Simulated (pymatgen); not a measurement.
# X-ray and neutron powder patterns of SbO₂

SbO₂ (space group Pna2₁, No. 33), with a = 5.434 Å, b = 4.809 Å and c = 11.779 Å. The two patterns below are simulations from the same structure, for X-rays of 0.7293 Å and neutrons of 1.225 Å (without magnetic scattering). The axis d doesn’t depend on the wavelength, so lines of the same planes stand at the same place.

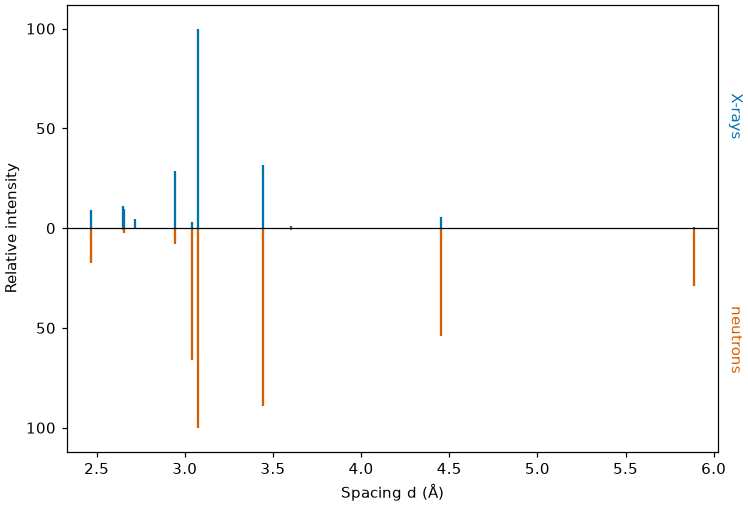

(112), at d = 3.072 Å, is the strongest line with both in the range shown. (013) goes from 3 % with X-rays to 66 % with neutrons. X-rays scatter from electrons, so Sb with 51 of them outweighs O with 8, and the atoms' scattering falls off towards small d. Neutrons scatter from nuclei, without such a fall-off, and with scattering lengths that have nothing to do with the number of electrons: 5.6 fm for Sb and 5.8 fm for O. The X-ray pattern was computed with B factors of 0.7 to 0.9 Å², the neutron pattern with B factors of 0.7 to 1.0 Å². Both patterns are scaled to their strongest line in the range shown; lines under about 1 % are missing.

Run times and hardware (pymatgen, SbO2), all on 1 thread of Arm Neoverse V2, shared host:

| run | wall time |
| --- | --- |
| X-ray powder pattern | 1.2 s |
| neutron powder pattern | 1.2 s |
